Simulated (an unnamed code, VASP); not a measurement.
# BaF2 (Frankdicksonite): VASP beside the unnamed code

Wanted: the spread between two codes on one cell, functional and k mesh. The cell comes out of the VASP series on this material, whose earlier steps may have relaxed, scaled or displaced it; both programs get it as it stands.

Main program and level: unnamed code; plane waves, with VASP 6.6.1 beside it; relaxation of cell and atoms at PBEsol with D3(BJ) and relaxation of cell and atoms at HSE06.

## 1. The structure

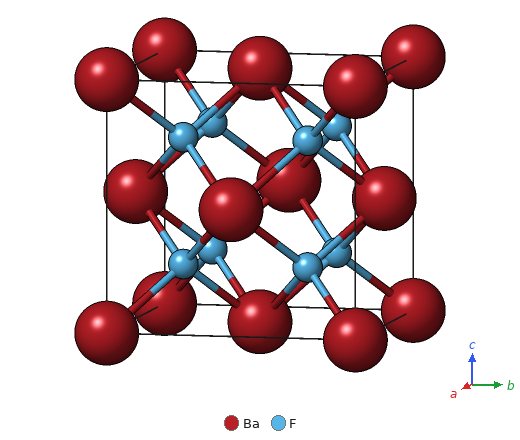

The cell as given, slightly off an axis (barium red, fluorine blue). This picture shows the conventional cell, with its axes. Some periodic images of atoms are drawn too.

## 2. The unnamed code: relaxation of cell and atoms, PBEsol with D3(BJ)

The unnamed code runs on its default PAW (the set named soft_2) files.

The relaxed volume is the usual yardstick between codes: its relative difference is about their pressure difference at one cell divided by the bulk modulus.

Contents of input.yaml:

```yaml
crystal:
  lattice:
    - [0.0, 3.0688433068, 3.0688433068]
    - [3.0688433068, 0.0, 3.0688433068]
    - [3.0688433068, 3.0688433068, 0.0]
  atoms:
    - { symbol: Ba, position: [0.0, 0.0, 0.0] }
    - { symbol: F, position: [0.75, 0.75, 0.75] }
    - { symbol: F, position: [0.25, 0.25, 0.25] }
hamiltonian:
  xc: pbesol
  pseudopotentials: { kind: paw }
  dispersion: d3bj
kpoints:
  mp_grid: { grid: [6, 6, 6] }
scf:
  occupations: { method: gaussian, width: 0.03 }
relax:
  f_tol: 0.01
  max_steps: 60
  cell: { stress_tol: 0.05 }
output:
  forces: true
  stress: true
  write_density: true
  write_potential: true
  elf: true
  volumetric_format: npy
```

Run with:

```
$ dft run input.yaml --threads 4 --pin off --max-ram 9216MiB --backend cpu --events-out ev --progress --plain --runs-dir out
```

Numbers of over 12 decimals in the logs are rounded to 6 here.

Output:

```text
Engine: dft, aarch64-unknown-linux-gnu
Pseudopotentials: kind: paw
Pseudopotential: Ba, paw, valence charge 10, recommended cutoff 420 eV (normal), Ba.paw
Pseudopotential: F, paw, valence charge 7, recommended cutoff 420 eV (normal), F.paw
Functional definition: PBEsol
  exchange = pbesol_x
  correlation = pbesol_c
Crystal: 3 atoms, lattice volume = 57.804 Å³
Basis set: ecut = 420 eV, 1139 PW (Γ), exchange–correlation on 60×60×60 points (8 copies of the dense FFT grid, shifted against one another)
Bands: 16, of which v1, the nominal top of the filled ones, is band 12 counted from 1 (11 counted from 0)
Symmetry: 48 space group operations
Space group: Fm-3m (ITA 225), of the structure as read, at distance tolerance 3.9e-5 Å
k-points: 16 of 216
Non-local potential: Ba, projectors of the file, l = 0: 3, l = 1: 2, l = 2: 2, l = 3: 2
Non-local potential: F, projectors of the file, l = 0: 2, l = 1: 2, l = 2: 1
PAW form: soft (Blöchl's): semilocal exchange-correlation on the pseudo side does not see the compensation charge
PAW frozen core: Ba, regenerated for the run's functional, and the local potential with it (the file was generated under x = pbe(κ = 0.804, μ = 0.219515), c = pbe(β = 0.066725))
PAW frozen core: F, regenerated for the run's functional, and the local potential with it (the file was generated under x = pbe(κ = 0.804, μ = 0.219515), c = pbe(β = 0.066725))
PAW one-centre angular grid: Ba, 194 points (default); XC on 64 Gauss nodes
PAW one-centre angular grid: F, 110 points (default); XC on 64 Gauss nodes
Initial density: superposition of atomic densities (neutral atoms: chi_scale 0, normalization atom), corrected by the library's trained network
Initial wavefunctions: pseudopotential atomic-orbital guess
Functional: x = pbesol(κ = 0.804, μ = 0.123457), c = pbesol(β = 0.046)
SCF iter   1: F=—  HF=-7470.078857 eV  |F-HF|=—  |Δ(HF+E_count)|=         —  Δρ=1.23e-2  dr2=5.61e-2  ethr=1.77e-3  ⟨swp⟩=7.5  Hψ=1778  notcnv=0
preconditioner: auto → none  [insulator: Δε(μ)=6.665 eV  Ē_g=16.670 eV  σ=0.030 eV  W_gap=1.00  n_scr=14 (ndim 8)  ℏωp=23.9 eV  f_vac=0.131  D(μ)=0.00/eV (n_scr^D=0)  ε∞_Penn≈3.1]
SCF iter   2: F=—  HF=-7470.067544 eV  |F-HF|=—  |Δ(HF+E_count)|=   1.13e-2  Δρ=6.95e-3  dr2=1.70e-2  ethr=2.34e-4  ⟨swp⟩=2.8  Hψ=646  notcnv=0
SCF iter   3: F=—  HF=-7470.062673 eV  |F-HF|=—  |Δ(HF+E_count)|=   4.87e-3  Δρ=5.13e-4  dr2=9.57e-5  ethr=7.10e-5  ⟨swp⟩=2.2  Hψ=449  notcnv=0
SCF iter   4: F=—  HF=-7470.062777 eV  |F-HF|=—  |Δ(HF+E_count)|=   1.04e-4  Δρ=2.83e-4  dr2=2.51e-5  ethr=3.99e-7  ⟨swp⟩=2.0  Hψ=451  notcnv=0
SCF iter   5: F=—  HF=-7470.062772 eV  |F-HF|=—  |Δ(HF+E_count)|=   4.86e-6  Δρ=2.92e-5  dr2=2.39e-7  ethr=1.05e-7  ⟨swp⟩=2.0  Hψ=352  notcnv=0
SCF iter   6: F=-7470.062772 eV  HF=-7470.062772 eV  |F-HF|=5.18e-9  |Δ(HF+E_count)|=   2.57e-8  Δρ=6.13e-6  dr2=9.44e-9  ethr=4.17e-10  ⟨swp⟩=7.9  Hψ=1560  notcnv=0
SCF 1 converged in 6 iterations: F = -7470.062772 eV  dr2 = 9.44e-9
  greatest PAW one-centre occupation: 0.955 electrons in one spin orbital (limit 2), on the Ba atom at site 0 (counted from 0), in its partial waves of l = 0
relax step   1: F+E_penalty+E_count = -7470.06277225 eV  Δ(F+E_penalty+E_count) = +0.000e0 eV  max|allowed force component| = 6.939e-18 eV/Å  Δτ_max = 0.0000 Å  P = -1.303 GPa  Ω = 57.804 Å³  (6 SCF iters, dr2 threshold 1.00e-7 eV, accepted)
[...]
relax step   2: F+E_penalty+E_count = -7470.06718005 eV  Δ(F+E_penalty+E_count) = -4.408e-3 eV  max|allowed force component| = 5.281e-17 eV/Å  Δτ_max = 0.0000 Å  P = +1.719 GPa  Ω = 55.386 Å³  energy of the carried Pulay correction = +6.741e-3 eV  (5 SCF iters, dr2 threshold 3.00e-7 eV, rejected (line search))
[...]
relax step   3: F+E_penalty+E_count = -7470.07027545 eV  Δ(F+E_penalty+E_count) = -7.503e-3 eV  max|allowed force component| = 9.329e-17 eV/Å  Δτ_max = 0.0000 Å  P = -0.046 GPa  Ω = 56.735 Å³  energy of the carried Pulay correction = +2.943e-3 eV  (7 SCF iters, accepted)
[...]
relax step   4: F+E_penalty+E_count = -7470.06765188 eV  Δ(F+E_penalty+E_count) = +2.624e-3 eV  max|allowed force component| = 8.404e-17 eV/Å  Δτ_max = 0.0000 Å  P = -0.147 GPa  Ω = 56.735 Å³  stress off target by 1.47e-1 GPa  SCF on the basis re-selected at this cell (its energy is not comparable with the rows above)  (6 SCF iters)
[...]
relax step   5: F+E_penalty+E_count = -7470.06804581 eV  Δ(F+E_penalty+E_count) = -3.939e-4 eV  max|allowed force component| = 3.624e-17 eV/Å  Δτ_max = 0.0000 Å  P = +0.001 GPa  Ω = 56.613 Å³  energy of the carried Pulay correction = +3.381e-4 eV  (4 SCF iters, dr2 threshold 5.39e-8 eV, accepted)
[...]
relax step   6: F+E_penalty+E_count = -7470.06768002 eV  Δ(F+E_penalty+E_count) = +3.658e-4 eV  max|allowed force component| = 4.549e-17 eV/Å  Δτ_max = 0.0000 Å  P = -0.006 GPa  Ω = 56.613 Å³  stress off target by 6.20e-3 GPa  SCF on the basis re-selected at this cell (its energy is not comparable with the rows above)  (5 SCF iters)
basis re-selected at this cell: Δ(F+E_penalty+E_count) = +3.658e-4 eV, ΔP = -0.007 GPa vs the last step (what re-selecting the basis moved, of the pressure what is left beyond the Pulay correction that the steps carried, after the strain that the cell walked since its last selection, with what the two solves' SCF thresholds leave and, on support functions, any second-order correction that the steps lacked; it is no m [...]
SCF converged after 5 iterations
Free energy (F): -7470.067680 eV
Harris-Foulkes:  -7470.067680 eV  (|F-HF|=6.37e-12)
Internal energy: -7470.067680 eV  (E = F + TS)
E sigma→0 (E₀):  -7470.067680 eV
Fermi energy:    6.940285 eV
--- Per-component energies (eV) ---
  E_band       = -92.058690
  E_kinetic    = 583.719251
  E_local      = -1511.563057  (includes V_loc(G=0)·N_el)
  E_nonlocal   = 205.815961
  E_hartree    = 569.817253
  E_xc         = -326.345483
  E_vxc        = -341.262630  (∫ρ·V_xc dr)
  E_paw        = -5527.609054  (= ΣΔE_a)
  E_vpaw       = -168.406841  (= ΣTr[D̂ρ^β])
  E_aug_tail   = 0.004032  (compensation charges beyond the density's cutoff)
  E_ewald      = -1463.689900
  E_disp       = -0.453001  (pairwise vdW)
  E_core_change = 0.236318  (= ΣΔE_core)
  E_smearing   = -0.000000  (= −TS)
  E_closure    = -0.000000  (closes the sum)
  Σ components = -7470.067680   (vs F -7470.067680, Δ=0.00e0)
--- Forces (eV/Å), atoms counted from 1 ---
  atom   1  Ba     0.00000000    -0.00000000    -0.00000000
  atom   2  F      0.00000000     0.00000000     0.00000000
  atom   3  F     -0.00000000    -0.00000000    -0.00000000
  max |Σ_I F_I| component: 1.16e-17 eV/Å
--- Stress (GPa, compression-positive) ---
       -0.006195      -0.000000      -0.000000
       -0.000000      -0.006195      -0.000000
       -0.000000      -0.000000      -0.006195
  P = ⅓ Tr σ = -0.0062 GPa (-0.062 kbar)
--- Band table (eV; the first three rows and the last of 16) ---
  k-point 0: bands = [... 8 lower, 1.8204, 3.3659, 3.3659, 3.3659, 10.4141, 12.8817, 12.8817, 15.3108]
  k-point 1: bands = [... 8 lower, 2.1413, 3.1769, 3.3360, 3.3360, 11.0372, 12.8604, 12.8604, 14.9426]
  k-point 2: bands = [... 8 lower, 2.7639, 2.9061, 3.3087, 3.3087, 12.1348, 12.8721, 12.8721, 14.0785]
  k-point 15: bands = [... 8 lower, 3.0914, 3.0999, 3.1621, 3.2303, 11.0091, 13.1587, 13.7650, 14.3668]
--- Relaxed structure (4 steps of the walk, 3 accepted, 2 SCFs on fresh bases) ---
  F+E_penalty+E_count = -7470.06768002 eV   max|allowed force component| = 4.549e-17 eV/Å   (the final SCF, on the basis selected at the relaxed cell)
  cell:  # Å, volume = 56.6132 Å³
    - [0, 3.047633, 3.047633]
    - [3.047633, 0, 3.047633]
    - [3.047633, 3.047633, 0]
  atoms:
    - { symbol: Ba, position: [0, 0, 0] }
    - { symbol: F, position: [0.75, 0.75, 0.75] }
    - { symbol: F, position: [0.250000, 0.250000, 0.250000] }
```

Wall time 2.3 s (4 threads of Arm Neoverse V1, shared host); peak memory 0.33 GiB; 7.3 s of CPU time.

## 3. VASP: relaxation of cell and atoms, PBEsol with D3(BJ)

The same cell, functional, mesh and smearing now go to VASP, with its own data sets and cutoff.

Lines of VASP's logs that name or quote its potential files are left out.

Contents of INCAR:

```
SYSTEM = BaF2
PREC = Accurate
ENCUT = 520
EDIFF = 1E-06
NELM = 100
ISMEAR = 0
SIGMA = 0.03
LREAL = .FALSE.
ALGO = Normal
GGA = PS
IVDW = 12
NBANDS = 18
LORBIT = 11
LWAVE = .FALSE.
LCHARG = .FALSE.
KPAR = 4
IBRION = 2
NSW = 50
ISIF = 3
EDIFFG = -0.006
```

Contents of POSCAR:

```
BaF2
1.0
    0.0000000000      3.0688433068      3.0688433068
    3.0688433068      0.0000000000      3.0688433068
    3.0688433068      3.0688433068      0.0000000000
Ba F
1 2
Direct
    0.0000000000      0.0000000000      0.0000000000
    0.7500000000      0.7500000000      0.7500000000
    0.2500000000      0.2500000000      0.2500000000
```

Contents of KPOINTS:

```
Automatic mesh
0
Gamma
6 6 6
0 0 0
```

PAW data sets: Ba_sv and F (PBE family, release 64).

Run with:

```
$ mpirun -np 4 vasp_std
```

Output:

```text
[banner, memory and clock lines left out]
running    4 mpi-ranks, on    1 nodes
 distrk:  each k-point on    1 cores,    4 groups
 distr:  one band on    1 cores,    1 groups

 POSCAR found type information on POSCAR BaF
 POSCAR found :  2 types and       3 ions
|                                                                             |
|               ----> ADVICE to this user running VASP <----                  |
|                                                                             |
|     You enforced a specific xc type in the INCAR file but a different       |
|     [... a line on the potential file left out ...]
|     I HOPE YOU KNOW WHAT YOU ARE DOING!                                     |
|                                                                             |

 LDA part: xc-table for (Slater+PW92), standard interpolation
 POSCAR, INCAR and KPOINTS ok, starting setup
 FFT: planning ... GRIDC
 FFT: planning ... GRID_SOFT
 FFT: planning ... GRID
 WAVECAR not read
 entering main loop
       N       E                     dE             d eps       ncg     rms          rms(c)
DAV:   1     0.150148614925E+03    0.15015E+03   -0.13166E+04   576   0.125E+03
DAV:   2    -0.114250878253E+02   -0.16157E+03   -0.15408E+03   714   0.270E+02
DAV:   3    -0.190132153548E+02   -0.75881E+01   -0.75611E+01   712   0.611E+01
DAV:   4    -0.191377100613E+02   -0.12449E+00   -0.12442E+00   738   0.736E+00
DAV:   5    -0.191417166914E+02   -0.40066E-02   -0.40063E-02   704   0.997E-01    0.813E+00
DAV:   6    -0.176422198994E+02    0.14995E+01   -0.66599E+00   598   0.204E+01    0.449E+00
DAV:   7    -0.176209534684E+02    0.21266E-01   -0.26844E-01   630   0.406E+00    0.228E+00
DAV:   8    -0.176257769913E+02   -0.48235E-02   -0.49846E-02   682   0.237E+00    0.287E-01
DAV:   9    -0.176323980133E+02   -0.66210E-02   -0.11286E-02   638   0.713E-01    0.137E-01
DAV:  10    -0.176355951014E+02   -0.31971E-02   -0.46572E-03   602   0.398E-01    0.412E-02
DAV:  11    -0.176355900838E+02    0.50176E-05   -0.18783E-04   730   0.105E-01    0.217E-02
DAV:  12    -0.176356217406E+02   -0.31657E-04   -0.84396E-05   602   0.580E-02    0.358E-03
DAV:  13    -0.176356218463E+02   -0.10568E-06   -0.80682E-07   618   0.687E-03
   1 F= -.18078638E+02 E0= -.18078638E+02  d E =-.180786E+02
 curvature:   0.00 expect dE= 0.000E+00 dE for cont linesearch  0.000E+00
 trial: gam= 0.00000 g(F)=  0.628E-49 g(S)=  0.432E-05 ort = 0.000E+00 (trialstep = 0.100E+01)
 search vector abs. value=  0.432E-05
 reached required accuracy - stopping structural energy minimisation
```

OUTCAR, selected parts (step 3):

```text
ion  position               nearest neighbor table
   1  0.000  0.000  0.000-   2 2.66   2 2.66   2 2.66   2 2.66   3 2.66   3 2.66   3 2.66   3 2.66

  LATTYP: Found a face centered cubic cell.
 ALAT       =     6.1376866136

 Subroutine GETGRP returns: Found 48 space group operations
 (whereof 48 operations were pure point group operations)

The static configuration has the point symmetry O_h .

 Found     16 irreducible k-points:

   k-points           NKPTS =     16   k-points in BZ     NKDIM =     16   number of bands    NBANDS=     18

   dimension x,y,z NGX =    32 NGY =   32 NGZ =   32
   dimension x,y,z NGXF=    64 NGYF=   64 NGZF=   64

   ENCUT  =  520.0 eV  38.22 Ry    6.18 a.u.   8.07  8.07  8.07*2*pi/ulx,y,z

   NELECT =      24.0000    total number of electrons

 k-points in reciprocal lattice and weights: Automatic mesh
   0.00000000  0.00000000  0.00000000       0.005
   0.16666667  0.00000000  0.00000000       0.037
   0.33333333  0.00000000  0.00000000       0.037
   0.50000000  0.00000000  0.00000000       0.019
   0.16666667  0.16666667  0.00000000       0.028
   0.33333333  0.16666667  0.00000000       0.111
   0.50000000  0.16666667  0.00000000       0.111
  -0.33333333  0.16666667  0.00000000       0.111
  -0.16666667  0.16666667  0.00000000       0.056
[...]
-0.33333333  0.33333333  0.16666667       0.111
  -0.33333333  0.50000000  0.16666667       0.056

 average (electrostatic) potential at core
       1 -36.6775       2 -77.3859       3 -77.3859

 E-fermi :  -1.9313

 k-point     1 :       0.0000    0.0000    0.0000
  band No.  band energies     occupation
    ...
      8      -3.6908      2.00000
      9      -3.6908      2.00000
     10      -2.1597      2.00000
     11      -2.1597      2.00000
     12      -2.1597      2.00000
     13       4.6876      0.00000
     14       7.1495      0.00000
     15       7.1495      0.00000
     16       9.5054      0.00000
     17       9.5054      0.00000
    ...

 k-point     2 :       0.1667    0.0000    0.0000
  band No.  band energies     occupation
    ...
      8      -3.5686      2.00000
      9      -3.3797      2.00000
     10      -2.3540      2.00000
     11      -2.1955      2.00000
     12      -2.1955      2.00000
     13       5.3045      0.00000
     14       7.1413      0.00000
     15       7.1413      0.00000
     16       9.1762      0.00000
     17       9.5277      0.00000
    ...

 k-point     3 :       0.3333    0.0000    0.0000
  band No.  band energies     occupation
    ...
      8      -3.3496      2.00000
      9      -2.7668      2.00000
     10      -2.6429      2.00000
     11      -2.2357      2.00000
     12      -2.2356      2.00000
     13       6.4304      0.00000
     14       7.1527      0.00000
     15       7.1527      0.00000
     16       8.4820      0.00000
     17       9.6147      0.00000
    ...

 Edisp (eV)   -0.44302

  Total      -0.00947    -0.00947    -0.00947     0.00000     0.00000     0.00000
  in kB      -0.26240    -0.26240    -0.26240     0.00000     0.00000     0.00000
  external pressure =       -0.26 kB  Pullay stress =        0.00 kB

  energy-cutoff  :      520.00
  volume of cell :       57.80
      direct lattice vectors                 reciprocal lattice vectors
     0.000000000  3.068843307  3.068843307    -0.162927836  0.162927836  0.162927836
     3.068843307  0.000000000  3.068843307     0.162927836 -0.162927836  0.162927836
     3.068843307  3.068843307  0.000000000     0.162927836  0.162927836 -0.162927836

 POSITION                                       TOTAL-FORCE (eV/Angst)
 -----------------------------------------------------------------------------------
      0.00000      0.00000      0.00000         0.000000     -0.000000      0.000000
      4.60326      4.60326      4.60326         0.000000      0.000000     -0.000000
      1.53442      1.53442      1.53442        -0.000000     -0.000000      0.000000
 -----------------------------------------------------------------------------------
    total drift:                               -0.000000     -0.000000      0.000000

  FREE ENERGIE OF THE ION-ELECTRON SYSTEM (eV)
  ---------------------------------------------------
  free  energy   TOTEN  =       -18.0786382987 eV

  energy  without entropy=      -18.0786382987  energy(sigma->0) =      -18.07863830

 reached required accuracy - stopping structural energy minimisation

 total charge
# of ion       s       p       d       tot
------------------------------------------
    1        1.996   5.639   0.253   7.888
    2        1.733   4.351   0.000   6.084
    3        1.733   4.351   0.000   6.084
--------------------------------------------------
tot          5.462  14.341   0.253  20.056

[... 3 further parts left out ...]
```

CONTCAR:

```
BaF2
   1.00000000000000
     0.0000000000000000    3.0688433067999998    3.0688433067999998
     3.0688433067999998    0.0000000000000000    3.0688433067999998
     3.0688433067999998    3.0688433067999998    0.0000000000000000
  Ba              F
     1     2
Direct
     0.0000000000000000    0.0000000000000000    0.0000000000000000
     0.7500000000000000    0.7500000000000000    0.7500000000000000
     0.2500000000000000    0.2500000000000000    0.2500000000000000
```

## 4. Side by side

Known differences besides the PAW data sets themselves: both relaxations stop at a tolerance, which leaves soft axes loose, and VASP keeps its plane-wave basis; the cutoff is 420 eV in the unnamed code and 520 eV in VASP; the unnamed code makes its cores anew for this functional, VASP keeps those of its PBE data sets; VASP leaves aspherical gradient terms in its spheres out (LASPH is not set), the unnamed code keeps them; the unnamed code adds a Pulay correction to the stress that steers its cell, VASP none. Total energies have different zeros and are not compared.

Compared:

```csv
quantity,unnamed code,VASP,difference
volume (Å³),56.61,57.80,-2.06 %
"edge a after relaxation, in the typed setting (Å)",4.310,4.340,-0.69 %
```

The walks stopped with -0.01 GPa left in the unnamed code and -0.03 GPa in VASP; each walk ends within a tolerance, so the volume difference is uncertain by about these residues over the bulk modulus, most in soft cells.

A further unnamed-code single point at VASP's end cell gives -1.30 GPa where VASP has -0.03 GPa.

[end of part 1 of 2]

[Lines on the potential files, build, host, timing and source positions are cut from VASP's logs without a mark.]

[Logs are printed without paths, hosts, clocks, repeated set-up lines and the standing remarks that a program may print on its own settings, such as how far it seeks lower states.]

[Hosts, paths, dates, database ids (printed as entryN), source tags and the programs' standing remarks are cut or masked in the printed files.]
